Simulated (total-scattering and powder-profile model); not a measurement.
# When intensities mislead: texture in TiCl₃

TiCl₃ (space group P6₃/mcm, No. 193); a = 6.270 Å and c = 5.820 Å. The lines were simulated for Cu Kα₁ and Kα₂ radiation, once for crystallites that point in all directions alike and once for a sample with a preferred orientation. Lines that stand closer than their width are drawn as one, and each pattern is scaled to its own strongest.

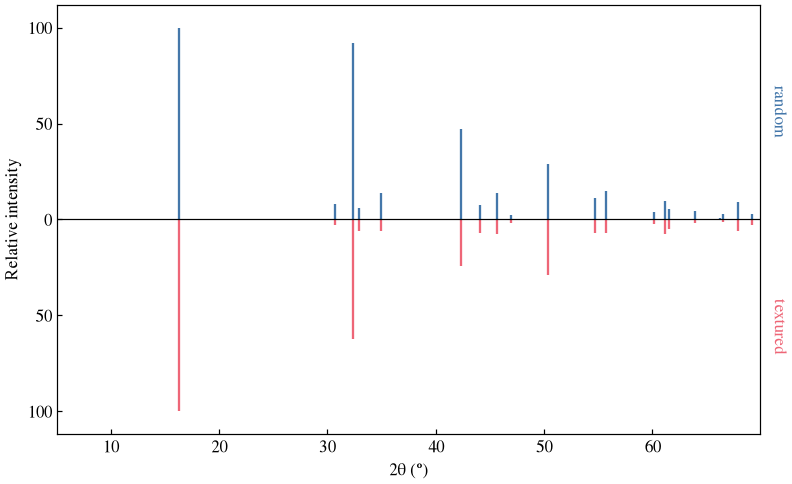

The clearest sign is the peak at 32.4°, (111): 92 % of the strongest in the random powder, 62 % in the textured one. The texture follows the March–Dollase function with parameter 0.7, under 1: crystallites lie mostly with (010) planes parallel to the sample's surface, as plates do, and reflections of planes near to them gain.
